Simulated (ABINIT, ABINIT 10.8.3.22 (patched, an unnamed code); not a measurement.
# CsI (Pm-3m): one start, several treatments of the self-energy

How much does the gap of CsI (Pm-3m) depend on the approximation to the self-energy?

Method: LDA and many-body steps on it, plane waves, in ABINIT 10.8.3.22 (patched build).

### Step 1. The starting structure

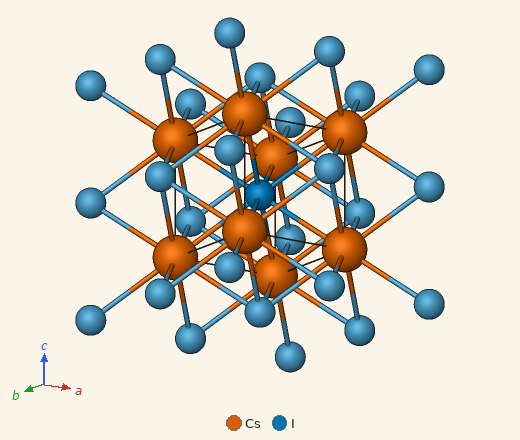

Start, viewed from a free direction; caesium orange, iodine blue. Some periodic images of atoms are drawn too.

Coordinates:

```cif
data_structure
_symmetry_space_group_name_H-M 'Pm-3m'
_symmetry_Int_Tables_number 221
_cell_length_a 4.5667
_cell_length_b 4.5667
_cell_length_c 4.5667
_cell_angle_alpha 90.000
_cell_angle_beta 90.000
_cell_angle_gamma 90.000
_cell_volume 95.24
loop_
_atom_site_label
_atom_site_type_symbol
_atom_site_symmetry_multiplicity
_atom_site_Wyckoff_symbol
_atom_site_fract_x
_atom_site_fract_y
_atom_site_fract_z
_atom_site_occupancy
Cs1 Cs 1 a 0.00000 0.00000 0.00000 1
I1 I 1 b 0.50000 0.50000 0.50000 1
```

The cell and positions come from the Crystallography Open Database and are kept as given unless a step says otherwise. Spin-orbit coupling is left out unless a step names it.

### Step 2. Empty states on the mesh, 2×2×2 mesh, 178 bands

This step: ABINIT 10.8.3.22 (patched build); DFT, LDA, plane waves, norm-conserving pseudopotentials.

The sums over transitions need many empty states on a uniform mesh; this step solves for them.

Contents of run.abi:

```
acell 3*1.0 Angstrom
rprim 
  4.566700000000 0.000000000000 0.000000000000
  0.000000000000 4.566700000000 0.000000000000
  0.000000000000 0.000000000000 4.566700000000
ntypat 2
znucl 55 53
natom 2
typat 1 2
xred 
  0.000000000000 0.000000000000 0.000000000000
  0.500000000000 0.500000000000 0.500000000000
pp_dirpath "pseudos"
pseudos "Cs.upf, I.upf"
ecut 31
ngkpt 2 2 2
nshiftk 1
shiftk 0 0 0
kptopt 1
chksymbreak 0
iscf -2
irdden 1
istwfk *1
nband 178
nbdbuf 16
tolwfr 1e-09
nstep 60
prtvol 0
indata_prefix "in"
outdata_prefix "out"
tmpdata_prefix "tmp"
```

Run with:

```sh
$ abinit run.abi > log
```

Numbers of over 12 decimals in the logs are rounded to 6 here.

The program printed:

```text
.Version 10.8.3.22 of ABINIT. v10.8.2 released Aug 2026.

 Symmetries : space group Pm -3 m (#221); Bravais cP (primitive cubic)
[... echo of the input left out ...]
== DATASET  1 ==================================================================
-   mpi_nproc: 1, omp_nthreads: -1 (-1 if OMP is not activated)

--- !DatasetInfo
iteration_state: {dtset: 1, }
dimensions: {natom: 2, nkpt: 4, mband: 178, nsppol: 1, nspinor: 1, nspden: 1, mpw: 5400, }
cutoff_energies: {ecut:  31.0, pawecutdg:  -1.0, }
[...]
2.68706    2.68706    2.68706    2.72867    2.72867    2.72867    2.73303    2.73303
   2.74243    2.77206    2.77206    2.78217    2.78217    2.78217    2.81595    2.81595
   2.81596    2.88314
 prteigrs : prtvol=0 or 1, do not print more k-points.

== END DATASET(S) ==============================================================
================================================================================

 -outvars: echo values of variables after computation  --------
            nband         178
             nkpt           4
          spgroup         221
 [... the other variables as echoed above ...]

 Calculation completed.
```

It took 2.3 min on 1 MPI rank of Arm Neoverse V1, shared host; peak memory 0.14 GiB.

This step gave:

| Quantity | Value |
| --- | --- |
| gap | 3.524 eV |
| k of the valence top | 0.5, 0.5, 0 |
| k of the conduction bottom | 0, 0, 0 |
| least direct gap | 3.612 eV |
| k points computed | 4 |
| lowest point of the top converged band, above the valence top | 71.8971 eV |

On this mesh the gap is 3.524 eV.

The density comes from a self-consistent run that is not shown.

### Step 3. Screening, 2×2×2 mesh, 71 bands, screening to 114.3 eV

The RPA dielectric matrix is built and inverted for each q.

This step: RPA screening on LDA, plane waves, norm-conserving pseudopotentials.

run.abi: that of step 2 with these lines changed.

```diff
@@ -20,10 +20,11 @@
 chksymbreak 0
-iscf -2
-irdden 1
 istwfk *1
-nband 178
-nbdbuf 16
-tolwfr 1e-09
-nstep 60
-prtvol 0
+occopt 1
+irdwfk 1
+optdriver 3
+nband 71
+ecuteps 4.2
+inclvkb 2
+awtr 1
+symchi 1
 indata_prefix "in"
```

Run with:

```sh
$ abinit run.abi > log
```

The program printed:

```text
.Version 10.8.3.22 of ABINIT. v10.8.2 released Aug 2026.

 Symmetries : space group Pm -3 m (#221); Bravais cP (primitive cubic)
[... echo of the input left out ...]
== DATASET  1 ==================================================================
-   mpi_nproc: 1, omp_nthreads: -1 (-1 if OMP is not activated)

--- !DatasetInfo
iteration_state: {dtset: 1, }
dimensions: {natom: 2, nkpt: 4, mband: 71, nsppol: 1, nspinor: 1, nspden: 1, mpw: 5400, }
cutoff_energies: {ecut:  31.0, pawecutdg:  -1.0, }
electrons: {nelect:   1.60000000E+01, charge:   0.00000000E+00, occopt:   1.00000000E+00, tsmear:   1.00000000E-02, }

 SCREENING: Calculation of the susceptibility and dielectric matrices

 Based on a program developped by R.W. Godby, V. Olevano, G. Onida, and L. Reining.
 Incorporated in ABINIT by V. Olevano, G.-M. Rignanese, and M. Torrent.
.Using double precision arithmetic ; gwpc =  8

[... cell and pseudopotentials left out ...]
--------------------------------------------------------------------------------

 ==== K-mesh for the wavefunctions ====
 Number of points in the irreducible wedge :     4
[... list of points left out ...]
 Together with 48 symmetry operations and time-reversal symmetry
 yields     8 points in the full Brillouin Zone.

 ==== Q-mesh for the screening function ====
 Number of points in the irreducible wedge :     4
[... list of points left out ...]
 Together with 48 symmetry operations and time-reversal symmetry
 yields     8 points in the full Brillouin Zone.

 setmesh: FFT mesh size selected  =    30x   30x   30
          total number of points  =        27000

 vcoul_init : cutoff-mode = AUXILIARY_FUNCTION
 q-points for optical limit:   1
     1)      0.000010    0.000020    0.000030

- screening: taking advantage of time-reversal symmetry
- Maximum band index for partially occupied states nbvw = 8
- Remaining bands to be divided among processors   nbcw = 63
- Number of bands treated by each node ~63

 Number of electrons calculated from density =   16.0000; Expected =   16.0000
 average of density, n =  0.024895
 r_s =    2.1245
 omega_plasma =   15.2200 [eV]

 calculating chi0 at frequencies [eV] :
  1    0.000000E+00    0.000000E+00
  2    0.000000E+00    1.521996E+01

--------------------------------------------------------------------------------
  q-point number  1        q = ( 0.000000, 0.000000, 0.000000) [r.l.u.]
--------------------------------------------------------------------------------
[... chi0 elements left out ...]
 For q-point:  0.000010 0.000020 0.000030
  dielectric constant =   4.1961
  dielectric constant without local fields =   5.0159

  Average fulfillment of the sum rule on Im[epsilon] for q-point    1 :     77.36  [%]
[... wings left out ...]
  q-point number  2        q = ( 0.500000, 0.000000, 0.000000) [r.l.u.]
--------------------------------------------------------------------------------
[... chi0 elements left out ...]
  Average fulfillment of the sum rule on Im[epsilon] for q-point    2 :     89.29  [%]

 [... 2 further q-points ...]
```

The job ended after 11 s (1 MPI rank; peak memory 0.23 GiB).

This step gave:

| Quantity | Value |
| --- | --- |
| ε∞ with local fields, on this mesh, along the program's q direction | 4.196 |
| the same without local fields | 5.016 |
| plasma frequency | 15.22 eV |
| plane waves in the screening matrix | 251 |

Local fields lower ε∞ by 16 %. On a Γ-centred mesh this coarse the value itself is usually too large, while a short band sum pulls it down.

### Step 4. G0W0, Godby-Needs plasmon pole

The self-energy is evaluated for the states that the input lists, and the levels follow from it, in one-shot runs by the linearised quasiparticle equation.

This step: G0W0 on LDA, plane waves, norm-conserving pseudopotentials.

run.abi: that of step 3 with these lines changed.

```diff
@@ -23,8 +23,17 @@
 irdwfk 1
-optdriver 3
+optdriver 4
 nband 71
+gwcalctyp 0
+ecutsigx 31
+symsigma 1
+nkptgw 2
+kptgw 
+  0.5000000000 0.5000000000 0.0000000000
+  0.0000000000 0.0000000000 0.0000000000
+bdgw 
+  6 10
+  6 11
 ecuteps 4.2
-inclvkb 2
-awtr 1
-symchi 1
+irdscr 1
+ppmodel 1
 indata_prefix "in"
```

Run with:

```sh
$ abinit run.abi > log
```

The program printed:

```text
.Version 10.8.3.22 of ABINIT. v10.8.2 released Aug 2026.

 Symmetries : space group Pm -3 m (#221); Bravais cP (primitive cubic)
[... echo of the input left out ...]
== DATASET  1 ==================================================================
-   mpi_nproc: 1, omp_nthreads: -1 (-1 if OMP is not activated)

--- !DatasetInfo
iteration_state: {dtset: 1, }
dimensions: {natom: 2, nkpt: 4, mband: 71, nsppol: 1, nspinor: 1, nspden: 1, mpw: 5400, }
cutoff_energies: {ecut:  31.0, pawecutdg:  -1.0, }
electrons: {nelect:   1.60000000E+01, charge:   0.00000000E+00, occopt:   1.00000000E+00, tsmear:   1.00000000E-02, }

 SIGMA: Calculation of the GW corrections

 Based on a program developped by R.W. Godby, V. Olevano, G. Onida, and L. Reining.
 Incorporated in ABINIT by V. Olevano, G.-M. Rignanese, and M. Torrent.
.Using double precision arithmetic ; gwpc =  8

[... cell and pseudopotentials left out ...]
--------------------------------------------------------------------------------

 ==== K-mesh for the wavefunctions ====
 Number of points in the irreducible wedge :     4
[... list of points left out ...]
 Together with 48 symmetry operations and time-reversal symmetry
 yields     8 points in the full Brillouin Zone.

 ==== Q-mesh for screening function ====
 Number of points in the irreducible wedge :     4
[... list of points left out ...]
 Together with 48 symmetry operations and time-reversal symmetry
 yields     8 points in the full Brillouin Zone.

 vcoul_init : cutoff-mode = AUXILIARY_FUNCTION
 q-points for optical limit:   1
     1)      0.000010    0.000020    0.000030
 setmesh: FFT mesh size selected  =    45x   45x   45
          total number of points  =        91125

 Number of electrons calculated from density =   16.0000; Expected =   16.0000
 average of density, n =  0.024895
 r_s =    2.1245
 omega_plasma =   15.2200 [eV]

 === KS Band Gaps ===
  >>>> For spin  1
   Minimum direct gap =   3.6119 [eV], located at k-point      :   0.0000  0.0000  0.0000
   Fundamental gap    =   3.5238 [eV], Top of valence bands at :   0.5000  0.5000  0.0000
                                       Bottom of conduction at :   0.0000  0.0000  0.0000
 SIGMA fundamental parameters:
 PLASMON POLE MODEL  1
 number of plane-waves for SigmaX                 5257
 number of plane-waves for SigmaC and W            251
 number of plane-waves for wavefunctions          5257
 number of bands                                    71
 number of independent spin polarizations            1
 number of spinorial components                      1
 number of k-points in IBZ                           4
 number of q-points in IBZ                           4
 number of symmetry operations                      48
 number of k-points in BZ                            8
 number of q-points in BZ                            8
 number of frequencies for dSigma/dE                 9
 frequency step for dSigma/dE [eV]                0.25
 number of omega for Sigma on real axis              0
 max omega for Sigma on real axis  [eV]           0.00
 zcut for avoiding poles [eV]                     0.10

 EPSILON^-1 parameters (SCR file):
 dimension of the eps^-1 matrix on file            251
 dimension of the eps^-1 matrix used               251
 number of plane-waves for wavefunctions          5257
 number of bands                                    71
 number of q-points in IBZ                           4
 number of frequencies                               2
 number of real frequencies                          1
 number of imag frequencies                          1

 matrix elements of self-energy operator (all in [eV])

 Perturbative Calculation

--- !SelfEnergy_ee
iteration_state: {dtset: 1, }
kpoint     : [   0.500,    0.500,    0.000, ]
spin       : 1
KS_gap     :    4.002
QP_gap     :    5.771
Delta_QP_KS:    1.769
data: !SigmaeeData |
     Band     E0 <VxcDFT>   SigX SigC(E0)      Z dSigC/dE  Sig(E)    E-E0       E
        6   0.350 -10.663 -13.698   1.959   0.800  -0.250 -11.524  -0.860  -0.510
        7   0.350 -10.663 -13.698   1.959   0.800  -0.250 -11.524  -0.860  -0.510
        8   1.222 -11.107 -14.121   2.022   0.800  -0.250 -11.901  -0.793   0.428
        9   5.224  -7.252  -2.994  -3.086   0.833  -0.201  -6.276   0.975   6.199
       10   5.954  -7.778  -3.378  -3.080   0.833  -0.201  -6.679   1.099   7.054

--- !SelfEnergy_ee
iteration_state: {dtset: 1, }
kpoint     : [   0.000,    0.000,    0.000, ]
spin       : 1
KS_gap     :    3.612
QP_gap     :    5.452
Delta_QP_KS:    1.840
data: !SigmaeeData |
     Band     E0 <VxcDFT>   SigX SigC(E0)      Z dSigC/dE  Sig(E)    E-E0       E
        6   1.133 -11.097 -14.092   1.998   0.801  -0.249 -11.895  -0.797   0.336
        7   1.133 -11.097 -14.092   1.998   0.801  -0.249 -11.895  -0.797   0.336
        8   1.133 -11.097 -14.092   1.998   0.801  -0.249 -11.895  -0.797   0.336
        9   4.745  -7.332  -2.931  -3.155   0.836  -0.196  -6.290   1.043   5.788
       10   5.209  -7.250  -3.012  -3.063   0.831  -0.203  -6.273   0.977   6.186
       11   5.209  -7.250  -3.012  -3.063   0.831  -0.203  -6.273   0.977   6.186

== END DATASET(S) ==============================================================
================================================================================

 -outvars: echo values of variables after computation  --------
           etotal      0.0000000000E+00
            nband          71
             nkpt           4
          spgroup         221
 [... the other variables as echoed above ...]

 Calculation completed.
```

Run time: 15 s. Hardware: 1 MPI rank; peak memory 0.24 GiB.

This step gave:

| Property | Result |
| --- | --- |
| G0W0 gap on the points computed | 5.36 eV |
| starting gap on the mesh | 3.524 eV |
| k of the valence top | 0.5, 0.5, 0 |
| k of the conduction bottom | 0, 0, 0 |
| Z at the valence top | 0.8 |
| Z at the conduction bottom | 0.836 |
| least direct G0W0 gap on the computed points | 5.452 eV |

The gap on the mesh goes from 3.52 eV to 5.36 eV, a correction of +1.84 eV.

### Step 5. G0W0, Hybertsen-Louie plasmon pole

run.abi: that of step 4 with these lines changed.

```diff
@@ -37,3 +37,3 @@
 irdscr 1
-ppmodel 1
+ppmodel 2
 indata_prefix "in"
```

Run with:

```sh
$ abinit run.abi > log
```

The program printed:

```text
.Version 10.8.3.22 of ABINIT. v10.8.2 released Aug 2026.

 Symmetries : space group Pm -3 m (#221); Bravais cP (primitive cubic)
[... echo of the input left out ...]
== DATASET  1 ==================================================================
-   mpi_nproc: 1, omp_nthreads: -1 (-1 if OMP is not activated)

--- !DatasetInfo
iteration_state: {dtset: 1, }
dimensions: {natom: 2, nkpt: 4, mband: 71, nsppol: 1, nspinor: 1, nspden: 1, mpw: 5400, }
cutoff_energies: {ecut:  31.0, pawecutdg:  -1.0, }
electrons: {nelect:   1.60000000E+01, charge:   0.00000000E+00, occopt:   1.00000000E+00, tsmear:   1.00000000E-02, }

 SIGMA: Calculation of the GW corrections

 Based on a program developped by R.W. Godby, V. Olevano, G. Onida, and L. Reining.
 Incorporated in ABINIT by V. Olevano, G.-M. Rignanese, and M. Torrent.
.Using double precision arithmetic ; gwpc =  8

[... cell and pseudopotentials left out ...]
--------------------------------------------------------------------------------

 ==== K-mesh for the wavefunctions ====
 Number of points in the irreducible wedge :     4
[... list of points left out ...]
 Together with 48 symmetry operations and time-reversal symmetry
 yields     8 points in the full Brillouin Zone.

 ==== Q-mesh for screening function ====
 Number of points in the irreducible wedge :     4
[... list of points left out ...]
 Together with 48 symmetry operations and time-reversal symmetry
 yields     8 points in the full Brillouin Zone.

 vcoul_init : cutoff-mode = AUXILIARY_FUNCTION
 q-points for optical limit:   1
     1)      0.000010    0.000020    0.000030
 setmesh: FFT mesh size selected  =    45x   45x   45
          total number of points  =        91125

 Number of electrons calculated from density =   16.0000; Expected =   16.0000
[...]
number of omega for Sigma on real axis              0
 max omega for Sigma on real axis  [eV]           0.00
 zcut for avoiding poles [eV]                     0.10

 EPSILON^-1 parameters (SCR file):
 dimension of the eps^-1 matrix on file            251
 dimension of the eps^-1 matrix used               251
 number of plane-waves for wavefunctions          5257
 number of bands                                    71
 number of q-points in IBZ                           4
 number of frequencies                               2
 number of real frequencies                          1
 number of imag frequencies                          1

 matrix elements of self-energy operator (all in [eV])

 Perturbative Calculation

--- !SelfEnergy_ee
iteration_state: {dtset: 1, }
kpoint     : [   0.500,    0.500,    0.000, ]
spin       : 1
KS_gap     :    4.002
QP_gap     :    5.826
Delta_QP_KS:    1.824
data: !SigmaeeData |
     Band     E0 <VxcDFT>   SigX SigC(E0)      Z dSigC/dE  Sig(E)    E-E0       E
        6   0.350 -10.663 -13.698   1.778   0.833  -0.201 -11.710  -1.046  -0.696
        7   0.350 -10.663 -13.698   1.778   0.833  -0.201 -11.710  -1.046  -0.696
        8   1.222 -11.107 -14.121   1.855   0.832  -0.202 -12.071  -0.964   0.258
[...]
--- !SelfEnergy_ee
iteration_state: {dtset: 1, }
kpoint     : [   0.000,    0.000,    0.000, ]
spin       : 1
KS_gap     :    3.612
QP_gap     :    5.516
Delta_QP_KS:    1.904
data: !SigmaeeData |
     Band     E0 <VxcDFT>   SigX SigC(E0)      Z dSigC/dE  Sig(E)    E-E0       E
[...]
10   5.209  -7.250  -3.012  -3.213   0.849  -0.178  -6.380   0.870   6.079
       11   5.209  -7.250  -3.012  -3.213   0.849  -0.178  -6.380   0.870   6.079

== END DATASET(S) ==============================================================
================================================================================

 -outvars: echo values of variables after computation  --------
           etotal      0.0000000000E+00
            nband          71
             nkpt           4
          spgroup         221
 [... the other variables as echoed above ...]

 Calculation completed.
```

Run time: 15 s. Hardware: 1 MPI rank; peak memory 0.24 GiB.

This step gave:

```
G0W0 gap on the points computed              : 5.426 eV
starting gap on the mesh                     : 3.524 eV
k of the valence top                         : 0.5, 0.5, 0
k of the conduction bottom                   : 0, 0, 0
Z at the valence top                         : 0.832
Z at the conduction bottom                   : 0.851
least direct G0W0 gap on the computed points : 5.516 eV
```

Against G0W0 in ABINIT (2×2×2 mesh, 71 bands, screening to 114.3 eV, Godby-Needs plasmon pole), the gap moves by +0.066 eV.

### Step 6. G0W0, Engel-Farid plasmon pole

run.abi: that of step 5 with these lines changed.

```diff
@@ -37,3 +37,3 @@
 irdscr 1
-ppmodel 2
+ppmodel 4
 indata_prefix "in"
```

Run with:

```sh
$ abinit run.abi > log
```

The program printed:

```text
.Version 10.8.3.22 of ABINIT. v10.8.2 released Aug 2026.

 Symmetries : space group Pm -3 m (#221); Bravais cP (primitive cubic)
[... echo of the input left out ...]
== DATASET  1 ==================================================================
-   mpi_nproc: 1, omp_nthreads: -1 (-1 if OMP is not activated)

--- !DatasetInfo
iteration_state: {dtset: 1, }
dimensions: {natom: 2, nkpt: 4, mband: 71, nsppol: 1, nspinor: 1, nspden: 1, mpw: 5400, }
cutoff_energies: {ecut:  31.0, pawecutdg:  -1.0, }
[...]
Band     E0 <VxcDFT>   SigX SigC(E0)      Z dSigC/dE  Sig(E)    E-E0       E
[...]
10   5.209  -7.250  -3.012  -3.135   0.831  -0.203  -6.333   0.917   6.126
       11   5.209  -7.250  -3.012  -3.135   0.831  -0.203  -6.333   0.917   6.126

== END DATASET(S) ==============================================================
================================================================================

 -outvars: echo values of variables after computation  --------
           etotal      0.0000000000E+00
            nband          71
             nkpt           4
          spgroup         221
 [... the other variables as echoed above ...]

 Calculation completed.
```

It took 6.8 s on 1 MPI rank; peak memory 0.24 GiB.

Numbers from this step:

- G0W0 gap on the points computed: 5.375 eV
- starting gap on the mesh: 3.524 eV
- k of the valence top: 0.5, 0.5, 0
- k of the conduction bottom: 0, 0, 0
- least direct G0W0 gap on the computed points: 5.469 eV

Against G0W0 in ABINIT (2×2×2 mesh, 71 bands, screening to 114.3 eV, Godby-Needs plasmon pole), the gap moves by +0.015 eV.

[end of part 1 of 2]

[Paths, hosts, dates, memory and timing lines, banners, echoed tables and standing remarks are left out of the program output.]

[Logs are printed without paths, hosts, clocks, repeated set-up lines and the standing remarks that a program may print on its own settings, such as how far it seeks lower states.]

[Runs of the session that timed out or met a known fault of the program may be left out.]

[Hosts, paths, dates, database ids (printed as entryN), source tags and the programs' standing remarks are cut or masked in the printed files.]

[G0W0 gaps are taken among the corrected bands and points alone; a level outside them can change the order at an edge.]

[Where the unnamed code stands beside ABINIT at settings called matched, ABINIT's density can come from a denser mesh and the files from another edition; pairs whose starting gaps differed by over 0.03 eV were left out, so agreement reads better than it is.]
